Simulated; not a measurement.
# How the atoms sit in IrSbS

IrSbS, cubic, space group P2₁3 (No. 198), a = 6.023 Å. The picture shows the structure after relaxing cell and atoms with PBEsol.

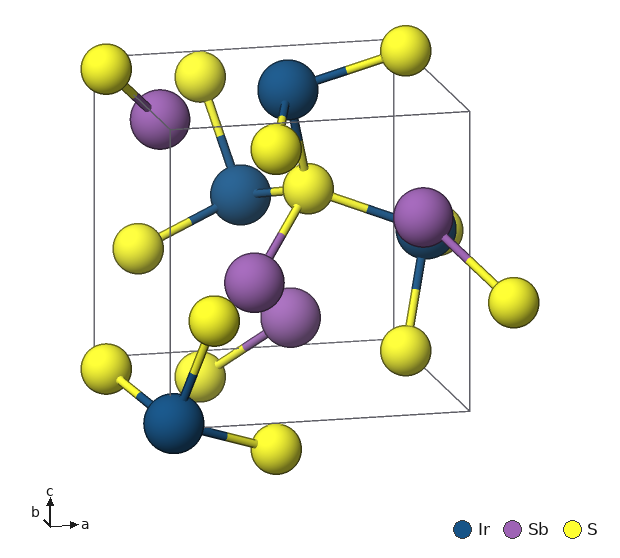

Thin lines mark the conventional cell. Atoms beyond the cell are drawn where they complete the neighbours of those inside.

Around each Ir lie three S, 2.43 Å away. Each Sb has one S neighbour, 2.51 Å away. Each S is bound to three Ir and one Sb. The bonds link all atoms into one three-dimensional net.

The conventional cell holds 4 formula units in 218.5 Å³, which makes a density of 10.52 g/cm³. The run says nothing on whether this crystal structure is the stable one.

Run time: 36 s on 4 threads of Arm Neoverse V1, shared host (cell relaxation, PBEsol, SbIrS, 12 atoms, k-mesh 5×5×5, cutoff 420 eV).
